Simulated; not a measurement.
# CHAlO (quintet): correlated methods under varied settings

What do other methods and options give for CHAlO (quintet) at this geometry, and how long do they take?

Method: the settings change from run to run; program: unnamed code, Gaussian basis.

24 further runs of the same task are left out: 5 that didn't finish, 19 set aside as unsound or not needed. Runs told in other sessions of the task aren't counted.

**1. The system**

The geometry is a PBE0/def2-TZVP stationary point (not a proven minimum) of the parent state, kept for this charge and spin.

4 atoms, charge 0, spin multiplicity 5.

Atoms are counted from 1 here; the program's logs count them from 0.

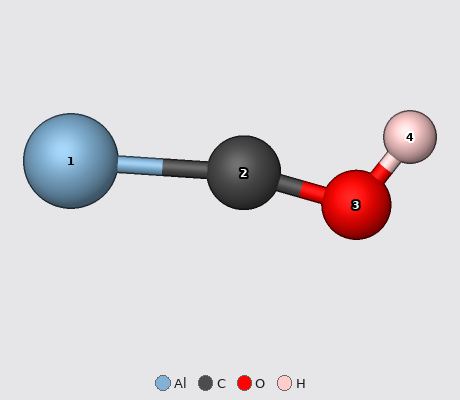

The geometry (aluminium light blue, carbon dark grey, oxygen red, hydrogen pink); atoms are numbered from 1 in the order of the file.

**2. CCSD on UHF/6-31G***

Input file in.yaml:

```yaml
crystal:
  periodic: [false, false, false]
  atoms:
    - {symbol: Al, position_ang: [0.000001, -0.162615, 2.220099]}
    - {symbol: C, position_ang: [-0.000032, -0.075678, 0.288964]}
    - {symbol: O, position_ang: [0.000003, -0.291771, -0.998684]}
    - {symbol: H, position_ang: [0.000028, 0.530064, -1.510380]}
basis:
  gaussian: {orbitals: "6-31G*"}
magnetization: {spin_polarized: true, initial_magnetization: 4}
hamiltonian: {pseudopotentials: {relativity: scalar}}
correlation: {method: ccsd, electrons: outside_noble_gas}
scf: {lower_state_search: full}
output: {forces: true}
```

Started as:

```
dft run in.yaml --threads 1 --pin off --events-out ev --progress --plain --max-ram 2393MiB
```

Standard output, shortened:

```text
Functional definition: HF
  name "HF"
  cite "Fock, Z. Phys. 61, 126 (1930) doi:10.1007/BF01340294"
  parent pbe
[...]
466 factors; integrals over basis functions are off by at most 1.3e-3 eV
[...]
mean field -9673.41551033 eV, -355.4914631280 hartree, gradient 2.1e-6 eV, S^2 6.020787; 10 other end points of the search recorded, 0 dependent functions left out
determinant -9673.41551033 eV, -355.4914631280 hartree, with singles and doubles -9681.79020639 eV, -355.7992275318 hartree
determinant -9673.18826493 eV, -355.4831120135 hartree, with singles and doubles -9681.45262319 eV, -355.7868215779 hartree
determinant -9670.48222473 eV, -355.3836668706 hartree, with singles and doubles -9679.17490613 eV, -355.7031170198 hartree
determinant -9673.41551033 eV, -355.4914631280 hartree, with singles and doubles -9681.79183106 eV, -355.7992872372 hartree
determinant -9673.18826493 eV, -355.4831120135 hartree, with singles and doubles -9681.45338284 eV, -355.7868494947 hartree
7 core orbitals not correlated: weight in the atoms' cores, before any rotation towards them, 1.000 or more for the frozen orbitals, at most 0.000 for the correlated occupied ones
reference -9673.41551033 eV, -355.4914631280 hartree; 9, 5 occupied and 35, 39 virtual orbitals, 466 factors
second order -7.76245563 eV of doubles, -0.00000000 eV of singles
cycle   1  -8.37631958 eV  change    1.2e-6 eV  update   1.8e-6
[...]
cycle   7  -8.37631991 eV  change    7.1e-8 eV  update   1.1e-7
[...]
Total energy: -9681.79183024 eV, -355.7992872070 hartree
Relativity: scalar
Atom 0 at     0.000001    -0.162615     2.220099 Å, force    -0.000019    -0.184567    -0.256029 eV/Å
Atom 1 at    -0.000032    -0.075678     0.288964 Å, force     0.000019     0.648460     0.727796 eV/Å
Atom 2 at     0.000003    -0.291771    -0.998684 Å, force     0.000014    -0.999417    -0.280337 eV/Å
Atom 3 at     0.000028     0.530064    -1.510380 Å, force    -0.000014     0.535524    -0.191431 eV/Å
Dipole moment:     0.000019     0.312674    -0.290631 e Å
```

Run time: 3.5 s. Hardware: 1 thread of AMD EPYC 9R45, shared host.

From the report: ⟨S²⟩ of the determinant 6.021 (pure quintet: 6.00); correlation -8.3763 eV; T1 0.028; largest double amplitude 0.05.

**3. NEVPT2(8,6)/STO-3G**

Input file in.yaml:

```yaml
crystal:
  periodic: [false, false, false]
  atoms:
    - {symbol: Al, position_ang: [0.000001, -0.162615, 2.220099]}
    - {symbol: C, position_ang: [-0.000032, -0.075678, 0.288964]}
    - {symbol: O, position_ang: [0.000003, -0.291771, -0.998684]}
    - {symbol: H, position_ang: [0.000028, 0.530064, -1.510380]}
basis:
  gaussian: {orbitals: STO-3G}
magnetization: {spin_polarized: false, initial_magnetization: 4}
correlation: {method: sc_nevpt2, electrons: outside_noble_gas, active_space: {window: {electrons: 8, orbitals: 6}, states: [{multiplicity: 5, weights: [1, 1, 1, 1]}], root: 2}}
accuracy: high
```

The command is unchanged.

Standard output, shortened:

```text
Functional definition: HF
  name "HF"
  cite "Fock, Z. Phys. 61, 126 (1930) doi:10.1007/BF01340294"
  parent pbe
[...]
347 factors; integrals over basis functions are off by at most 7.8e-9 eV
[...]
mean field -9538.71595488 eV, -350.5413457680 hartree, gradient 2.9e-8 eV, S^2 6.000000; 5 other end points of the search recorded, 0 dependent functions left out
reference -9538.71595488 eV, -350.5413457680 hartree; 16, 12 occupied and 4, 8 virtual orbitals, 347 factors
state -9537.73826983 eV, -350.5054165052 hartree
state -9530.58727605 eV, -350.2426223309 hartree
state -9530.45507950 eV, -350.2377641972 hartree
state -9528.63947927 eV, -350.1710421194 hartree
state -9537.73826983 eV, -350.5054165052 hartree; corrected -9540.45320413 eV, -350.6051885005 hartree
state -9530.58727605 eV, -350.2426223309 hartree; corrected -9532.70387548 eV, -350.3204059251 hartree
[...]
state -9538.60722558 eV, -350.5373500400 hartree
state -9530.46231460 eV, -350.2380300823 hartree
state -9529.06253392 eV, -350.1865890911 hartree
state -9528.80872609 eV, -350.1772618252 hartree
state -9538.60722558 eV, -350.5373500400 hartree; corrected -9540.62381891 eV, -350.6114584779 hartree
state -9530.46231460 eV, -350.2380300823 hartree; corrected -9533.24637384 eV, -350.3403423721 hartree
state -9529.06253392 eV, -350.1865890911 hartree; corrected -9531.03893191 eV, -350.2592203774 hartree
state -9528.80872609 eV, -350.1772618252 hartree; corrected -9530.81339057 eV, -350.2509318862 hartree
state -9537.73826983 eV, -350.5054165052 hartree; corrected -9540.45320413 eV, -350.6051885005 hartree
state -9530.58727605 eV, -350.2426223309 hartree; corrected -9532.70387548 eV, -350.3204059251 hartree
state -9530.45507950 eV, -350.2377641972 hartree; corrected -9533.23216817 eV, -350.3398203236 hartree
state -9528.63947927 eV, -350.1710421194 hartree; corrected -9530.92071618 eV, -350.2548760296 hartree
[...]
Total energy: -9533.23216817 eV, -350.3398203236 hartree
```

Run time: 0.48 s. Hardware: 1 thread of AMD EPYC 9R45, shared host.

From the report: 15 determinants; active occupations (of the averaged states) 1.75, 1.50, 1.50, 1.25, 1.00, 1.00.

**4. HF (UHF)/cc-pVDZ**

Input file in.yaml:

```yaml
crystal:
  periodic: [false, false, false]
  atoms:
    - {symbol: Al, position_ang: [0.000001, -0.162615, 2.220099]}
    - {symbol: C, position_ang: [-0.000032, -0.075678, 0.288964]}
    - {symbol: O, position_ang: [0.000003, -0.291771, -0.998684]}
    - {symbol: H, position_ang: [0.000028, 0.530064, -1.510380]}
basis:
  gaussian: {orbitals: cc-pVDZ}
magnetization: {spin_polarized: true, initial_magnetization: 4}
hamiltonian: {xc: hf}
scf: {lower_state_search: off}
output: {orbitals: {seedname: orbitals}}
```

Launched as before.

Standard output:

```text
Functional definition: HF
  name "HF"
  cite "Fock, Z. Phys. 61, 126 (1930) doi:10.1007/BF01340294"
  parent pbe
  exchange = exact_x
  correlation = 0
these checks for a lower state are left out or cut short: stability, starts, cluster_reference, orbital_swaps, neighbouring_geometries, increment
488 factors; integrals over basis functions are off by at most 1.1e-3 eV
mean field evaluation 1: about -9659.2775 eV, gradient 1.5e1 eV
mean field evaluation 2: about -9659.2827 eV, gradient 1.5e1 eV
mean field evaluation 4: about -9661.5696 eV, gradient 3.3e0 eV
mean field evaluation 8: about -9661.7414 eV, gradient 1.2e-1 eV
mean field -9661.74126047 eV, -355.0624423589 hartree, gradient 3.7e-6 eV, S^2 6.020392; 0 other end points of the search recorded, 0 dependent functions left out
reference -9661.74126047 eV, -355.0624423589 hartree; 16, 12 occupied and 35, 39 virtual orbitals, 488 factors
Total energy: -9661.74126047 eV, -355.0624423589 hartree
Checks for a lower state left out: stability, starts, cluster_reference, orbital_swaps, neighbouring_geometries, increment
```

It took 0.15 s on 1 thread of AMD EPYC 9R45, shared host.

From the report: ⟨S²⟩ of the determinant 6.020 (pure quintet: 6.00).

**5. BCCD(T)/STO-3G**

Edit in.yaml of step 4 so:

```diff
@@ -8,6 +8,6 @@
 basis:
-  gaussian: {orbitals: cc-pVDZ}
+  gaussian: {orbitals: STO-3G}
 magnetization: {spin_polarized: true, initial_magnetization: 4}
-hamiltonian: {xc: hf}
-scf: {lower_state_search: off}
-output: {orbitals: {seedname: orbitals}}
+hamiltonian: {xc: {name: PBE0}}
+correlation: {method: bccd_t, electrons: outside_noble_gas}
+output: {forces: true}
```

Launched as before.

Standard output, shortened:

```text
Functional definition: PBE0
  name "PBE0"
  cite "Adamo & Barone, J. Chem. Phys. 110, 6158 (1999) doi:10.1063/1.478522"
  cite "Perdew, Burke & Ernzerhof, Phys. Rev. Lett. 77, 3865 (1996) doi:10.1103/PhysRevLett.77.3865"
  parent pbe
[...]
247 factors; integrals over basis functions are off by at most 5.1e-5 eV
[...]
mean field -9559.91583569 eV, -351.3204270180 hartree, gradient 1.0e-6 eV, S^2 6.007324; 2 other end points of the search recorded, 0 dependent functions left out
7 core orbitals not correlated: weight in the atoms' cores, before any rotation towards them, 0.999 or more for the frozen orbitals, at most 0.000 for the correlated occupied ones
reference -9538.40915834 eV, -350.5300712030 hartree; 9, 5 occupied and 4, 8 virtual orbitals, 247 factors
second order -2.15728759 eV of doubles, -0.27919891 eV of singles
cycle   1  -2.58217280 eV  change   -1.5e-1 eV  update   7.3e-2
[...]
cycle  17  -2.82614758 eV  change    3.3e-8 eV  update   7.9e-8
perturbative correction -0.07690036 eV, -0.0028260359 hartree
[...]
Total energy: -9541.31220628 eV, -350.6367562470 hartree
Atom 0 at     0.000001    -0.162615     2.220099 Å, force     0.000007    -0.210947    -0.545465 eV/Å
Atom 1 at    -0.000032    -0.075678     0.288964 Å, force    -0.000171     1.815699     5.644077 eV/Å
Atom 2 at     0.000003    -0.291771    -0.998684 Å, force     0.000096    -4.913950    -3.658547 eV/Å
Atom 3 at     0.000028     0.530064    -1.510380 Å, force     0.000068     3.309198    -1.440065 eV/Å
Dipole moment:     0.000017     0.212486     0.379814 e Å
```

Run time: 0.81 s. Hardware: 1 thread of AMD EPYC 9R45, shared host.

From the report: ⟨S²⟩ of the determinant 6.007 (pure quintet: 6.00); correlation -2.9030 eV; largest double amplitude 0.07.

**6. MP2 on UHF/cc-pVDZ**

Edit in.yaml of step 5 so:

```diff
@@ -8,6 +8,4 @@
 basis:
-  gaussian: {orbitals: STO-3G}
+  gaussian: {orbitals: cc-pVDZ}
 magnetization: {spin_polarized: true, initial_magnetization: 4}
-hamiltonian: {xc: {name: PBE0}}
-correlation: {method: bccd_t, electrons: outside_noble_gas}
-output: {forces: true}
+correlation: {method: mp2, electrons: outside_noble_gas}
```

The command is unchanged.

Standard output:

```text
Functional definition: HF
  name "HF"
  cite "Fock, Z. Phys. 61, 126 (1930) doi:10.1007/BF01340294"
  parent pbe
  exchange = exact_x
  correlation = 0
488 factors; integrals over basis functions are off by at most 1.1e-3 eV
mean field evaluation 1: about -9659.2775 eV, gradient 1.5e1 eV
mean field evaluation 2: about -9659.2827 eV, gradient 1.5e1 eV
mean field evaluation 4: about -9661.5696 eV, gradient 3.3e0 eV
mean field evaluation 8: about -9661.7414 eV, gradient 1.2e-1 eV
mean field evaluation 16: about -9661.7240 eV, gradient 9.4e-1 eV
mean field evaluation 32: about -9661.7390 eV, gradient 2.1e-1 eV
mean field -9661.74126047 eV, -355.0624423589 hartree, gradient 3.7e-6 eV, S^2 6.020392; 4 other end points of the search recorded, 0 dependent functions left out
7 core orbitals not correlated: weight in the atoms' cores, before any rotation towards them, 1.000 or more for the frozen orbitals, at most 0.000 for the correlated occupied ones
reference -9661.74126047 eV, -355.0624423589 hartree; 9, 5 occupied and 35, 39 virtual orbitals, 488 factors
second order -8.05693321 eV of doubles, -0.00000000 eV of singles
Total energy: -9669.79819368 eV, -355.3585291930 hartree
```

It took 0.3 s on 1 thread of AMD EPYC 9R45, shared host.

From the report: ⟨S²⟩ of the determinant 6.020 (pure quintet: 6.00).

**7. BCCD(T) on ROHF/cc-pVDZ**

Edit in.yaml of step 6 so:

```diff
@@ -9,3 +9,4 @@
   gaussian: {orbitals: cc-pVDZ}
-magnetization: {spin_polarized: true, initial_magnetization: 4}
-correlation: {method: mp2, electrons: outside_noble_gas}
+magnetization: {spin_polarized: false, initial_magnetization: 4}
+hamiltonian: {pseudopotentials: {relativity: scalar}}
+correlation: {method: bccd_t, electrons: outside_noble_gas, diis_vectors: 12}
```

Launched as before.

Standard output, shortened:

```text
Functional definition: HF
  name "HF"
  cite "Fock, Z. Phys. 61, 126 (1930) doi:10.1007/BF01340294"
  parent pbe
[...]
488 factors; integrals over basis functions are off by at most 1.1e-3 eV
[...]
mean field -9673.98523041 eV, -355.5123999550 hartree, gradient 3.5e-6 eV, S^2 6.000000; 6 other end points of the search recorded, 0 dependent functions left out
[...]
determinant -9673.98523041 eV, -355.5123999550 hartree, with singles and doubles -9682.89669781 eV, -355.8398903413 hartree
determinant -9673.73457008 eV, -355.5031883578 hartree, with singles and doubles -9682.58398551 eV, -355.8283983763 hartree
determinant -9671.12937611 eV, -355.4074492452 hartree, with singles and doubles -9680.31684489 eV, -355.7450824954 hartree
determinant -9673.98523041 eV, -355.5123999550 hartree, with singles and doubles -9682.89778816 eV, -355.8399304110 hartree
determinant -9673.73457008 eV, -355.5031883578 hartree, with singles and doubles -9682.58433201 eV, -355.8284111101 hartree
7 core orbitals not correlated: weight in the atoms' cores, before any rotation towards them, 1.000 or more for the frozen orbitals, at most 0.000 for the correlated occupied ones
reference -9673.98523041 eV, -355.5123999550 hartree; 9, 5 occupied and 35, 39 virtual orbitals, 488 factors
second order -8.18991896 eV of doubles, -0.11037509 eV of singles
cycle   1  -8.88481080 eV  change    2.8e-2 eV  update   1.4e-2
[...]
cycle   9  -8.88678160 eV  change   -6.1e-6 eV  update   1.5e-5
perturbative correction -0.28637170 eV, -0.0105239657 hartree
Total energy: -9683.15838371 eV, -355.8495071207 hartree
Relativity: scalar
```

It took 2.8 s on 1 thread of AMD EPYC 9R45, shared host.

From the report: correlation -9.1732 eV; largest double amplitude 0.05.

**8. CASSCF(6,5)/6-31G**

Edit in.yaml of step 7 so:

```diff
@@ -8,5 +8,4 @@
 basis:
-  gaussian: {orbitals: cc-pVDZ}
+  gaussian: {orbitals: 6-31G, point_charges: [{charge: 1.00, position_ang: [3.398, 0.617, 0.782]}]}
 magnetization: {spin_polarized: false, initial_magnetization: 4}
-hamiltonian: {pseudopotentials: {relativity: scalar}}
-correlation: {method: bccd_t, electrons: outside_noble_gas, diis_vectors: 12}
+correlation: {active_space: {window: {electrons: 6, orbitals: 5}, states: [{multiplicity: 5, weights: [1, 0.5, 1]}]}}
```

Launched as before.

Standard output:

```text
Functional definition: HF
  name "HF"
  cite "Fock, Z. Phys. 61, 126 (1930) doi:10.1007/BF01340294"
  parent pbe
  exchange = exact_x
  correlation = 0
666 factors; integrals over basis functions are off by at most 2.0e-7 eV
mean field evaluation 1: about -9657.7544 eV, gradient 1.8e1 eV
mean field evaluation 2: about -9657.7647 eV, gradient 1.8e1 eV
mean field evaluation 4: about -9659.3968 eV, gradient 3.9e0 eV
mean field evaluation 8: about -9659.4547 eV, gradient 9.7e-2 eV
mean field evaluation 16: about -9659.4577 eV, gradient 3.0e-6 eV
mean field evaluation 32: about -9659.4571 eV, gradient 1.1e-1 eV
mean field -9659.45774328 eV, -354.9785246500 hartree, gradient 3.0e-6 eV, S^2 6.000000; 4 other end points of the search recorded, 0 dependent functions left out
reference -9659.45774328 eV, -354.9785246500 hartree; 16, 12 occupied and 17, 21 virtual orbitals, 666 factors
state -9658.41550340 eV, -354.9402230407 hartree
state -9652.48684131 eV, -354.7223487276 hartree
state -9652.17242500 eV, -354.7107941413 hartree
Total energy: -9654.73253962 eV, -354.8048766183 hartree
```

It took 0.42 s on 1 thread of AMD EPYC 9R45, shared host.

From the report: 5 determinants; active occupations (of the averaged states) 1.40, 1.40, 1.20, 1.00, 1.00.

**9. CCSDT on UHF/6-31G**

Input file in.yaml:

```yaml
crystal:
  periodic: [false, false, false]
  atoms:
    - {symbol: Al, position_ang: [0.000001, -0.162615, 2.220099]}
    - {symbol: C, position_ang: [-0.000032, -0.075678, 0.288964]}
    - {symbol: O, position_ang: [0.000003, -0.291771, -0.998684]}
    - {symbol: H, position_ang: [0.000028, 0.530064, -1.510380]}
basis:
  gaussian: {orbitals: 6-31G}
magnetization: {spin_polarized: true, initial_magnetization: 4}
correlation: {method: ccsdt, electrons: outside_noble_gas}
accuracy: high
```

The command is unchanged.

Standard output, shortened:

```text
Functional definition: HF
  name "HF"
  cite "Fock, Z. Phys. 61, 126 (1930) doi:10.1007/BF01340294"
  parent pbe
[...]
707 factors; integrals over basis functions are off by at most 3.6e-9 eV
[...]
mean field -9659.36515752 eV, -354.9751221861 hartree, gradient 2.8e-8 eV, S^2 6.018852; 6 other end points of the search recorded, 0 dependent functions left out
determinant -9659.36515752 eV, -354.9751221861 hartree, with singles and doubles -9664.91986159 eV, -355.1792537954 hartree
determinant -9659.14004547 eV, -354.9668494709 hartree, with singles and doubles -9664.56107359 eV, -355.1660685797 hartree
determinant -9656.20202171 eV, -354.8588790892 hartree, with singles and doubles -9662.14173774 eV, -355.0771596269 hartree
determinant -9659.36515752 eV, -354.9751221861 hartree, with singles and doubles -9664.92063682 eV, -355.1792822847 hartree
determinant -9659.14004547 eV, -354.9668494709 hartree, with singles and doubles -9664.56123844 eV, -355.1660746379 hartree
7 core orbitals not correlated: weight in the atoms' cores, before any rotation towards them, 1.000 or more for the frozen orbitals, at most 0.000 for the correlated occupied ones
reference -9659.36515752 eV, -354.9751221861 hartree; 9, 5 occupied and 17, 21 virtual orbitals, 707 factors
second order -5.03964400 eV of doubles, -0.00000000 eV of singles
cycle   1  -5.19403976 eV  change   -1.5e-1 eV  update   9.6e-2
[...]
cycle  36  -5.71082784 eV  change  -7.6e-10 eV  update   1.7e-9
Total energy: -9665.07598536 eV, -355.1849912383 hartree
```

Run time: 6 s. Hardware: 1 thread of AMD EPYC 9R45, shared host.

From the report: ⟨S²⟩ of the determinant 6.019 (pure quintet: 6.00); correlation -5.7108 eV; T1 0.031; largest double amplitude 0.07.

**10. CCSD on UHF/cc-pVDZ**

Edit in.yaml of step 9 so:

```diff
@@ -8,5 +8,5 @@
 basis:
-  gaussian: {orbitals: 6-31G}
+  gaussian: {orbitals: cc-pVDZ}
 magnetization: {spin_polarized: true, initial_magnetization: 4}
-correlation: {method: ccsdt, electrons: outside_noble_gas}
-accuracy: high
+correlation: {method: ccsd, electrons: all}
+output: {forces: true}
```

Same command.

Standard output, shortened:

```text
Functional definition: HF
  name "HF"
  cite "Fock, Z. Phys. 61, 126 (1930) doi:10.1007/BF01340294"
  parent pbe
[...]
488 factors; integrals over basis functions are off by at most 1.1e-3 eV
[...]
mean field -9661.74126047 eV, -355.0624423589 hartree, gradient 3.7e-6 eV, S^2 6.020392; 6 other end points of the search recorded, 0 dependent functions left out
determinant -9661.74126047 eV, -355.0624423589 hartree, with singles and doubles -9670.69191904 eV, -355.3913729944 hartree
determinant -9661.53197719 eV, -355.0547513402 hartree, with singles and doubles -9670.38227260 eV, -355.3799936976 hartree
determinant -9658.85373024 eV, -354.9563275800 hartree, with singles and doubles -9668.11504478 eV, -355.2966746120 hartree
determinant -9661.74126047 eV, -355.0624423589 hartree, with singles and doubles -9670.69384851 eV, -355.3914439011 hartree
determinant -9661.53197719 eV, -355.0547513402 hartree, with singles and doubles -9670.38331019 eV, -355.3800318281 hartree
reference -9661.74126047 eV, -355.0624423589 hartree; 16, 12 occupied and 35, 39 virtual orbitals, 488 factors
second order -8.30711071 eV of doubles, -0.00000000 eV of singles
cycle   1  -8.95258672 eV  change    1.3e-6 eV  update   2.3e-6
[...]
cycle   9  -8.95258657 eV  change    6.0e-9 eV  update   1.1e-7
[...]
Total energy: -9670.69384704 eV, -355.3914438471 hartree
Atom 0 at     0.000001    -0.162615     2.220099 Å, force    -0.000020    -0.163965     0.105983 eV/Å
Atom 1 at    -0.000032    -0.075678     0.288964 Å, force     0.000034     0.649444     0.294575 eV/Å
Atom 2 at     0.000003    -0.291771    -0.998684 Å, force     0.000010    -0.815241    -0.476495 eV/Å
Atom 3 at     0.000028     0.530064    -1.510380 Å, force    -0.000024     0.329761     0.075937 eV/Å
Dipole moment:     0.000018     0.283519    -0.322296 e Å
```

Wall time 13 s (1 thread of AMD EPYC 9R45, shared host); peak memory 0.28 GiB.

From the report: ⟨S²⟩ of the determinant 6.020 (pure quintet: 6.00); correlation -8.9526 eV; T1 0.020; largest double amplitude 0.04.

**11. The runs in one table**

Where basis and cores are those of an earlier UCCSDT(Q)/cc-pVDZ run (-9670.7649 eV), and the records show the same count of frozen orbitals and kind of state, the miss against it is given; a blank cell means that this couldn't be shown.

| level | correlated | functions | energy (eV) | from UCCSDT(Q) (meV) | time |
| --- | --- | --- | --- | --- | --- |
| CCSD on UHF/6-31G* (relativity set) | outside noble gas | 51 | -9681.7918 |  | 3.5 s |
| NEVPT2(8,6)/STO-3G (excited root 2 of an average) | outside noble gas | 20 | -9533.2322 |  | 0.48 s |
| HF (UHF)/cc-pVDZ |  | 51 | -9661.7413 | 9023.6 | 0.15 s |
| BCCD(T)/STO-3G (on PBE0 orbitals) | outside noble gas | 20 | -9541.3122 |  | 0.81 s |
| MP2 on UHF/cc-pVDZ | outside noble gas | 51 | -9669.7982 | 966.7 | 0.3 s |
| BCCD(T) on ROHF/cc-pVDZ (relativity set) | outside noble gas | 51 | -9683.1584 |  | 2.8 s |
| CASSCF(6,5)/6-31G (mean of several states, beside a point charge) |  | 33 | -9654.7325 |  | 0.42 s |
| CCSDT on UHF/6-31G | outside noble gas | 33 | -9665.0760 |  | 6 s |
| CCSD on UHF/cc-pVDZ | all | 51 | -9670.6938 |  | 13 s |

**12. What came out**

| quantity | value |
| --- | --- |
| runs | 9 |
| quickest | HF (UHF)/cc-pVDZ, 0.15 s |
| slowest | CCSD on UHF/cc-pVDZ, 13 s |

**Reading.** Total energies in different bases, with other cores or another treatment of relativity can't be set against each other. CCSD on UHF/cc-pVDZ took 83 times as long as HF (UHF)/cc-pVDZ; the jobs differ in more than the method. Hartree-Fock, CASSCF and CASCI lack dynamic correlation by design.
